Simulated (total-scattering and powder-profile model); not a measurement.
# ZnS: how vibrations blur the distances

ZnS, trigonal, space group P3m1 (No. 156), a = 3.808 Å and c = 43.599 Å (computed by DFT). G(r) was computed for neutrons from the same positions with three strengths of thermal motion, and cut at Q = 35 Å⁻¹.

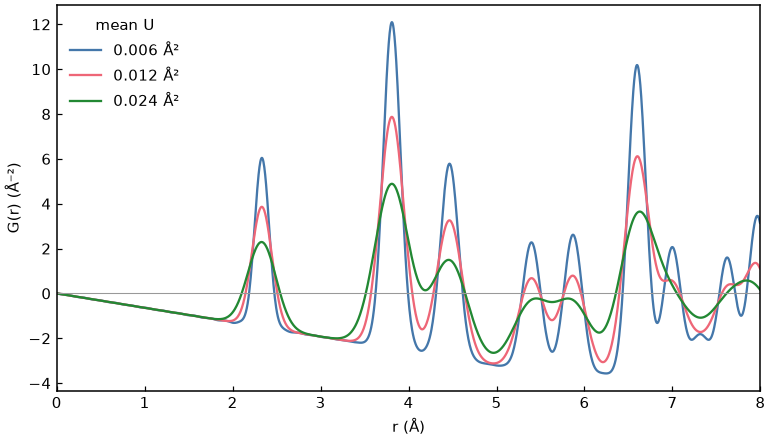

The highest peak shown, at 3.81 Å, sinks from 12.1 to 4.9 Å⁻² as the mean square displacement of the atoms (along one direction) goes from 0.006 to 0.024 Å². A pair's distance spreads by the displacements of both atoms, so its peak has the variance Uᵢ + Uⱼ; the number of pairs, and with it the area, stays. The model lets near neighbours move partly together, which keeps the first peaks sharper than the far ones. ZnS normally takes another structure (F4̄3m).
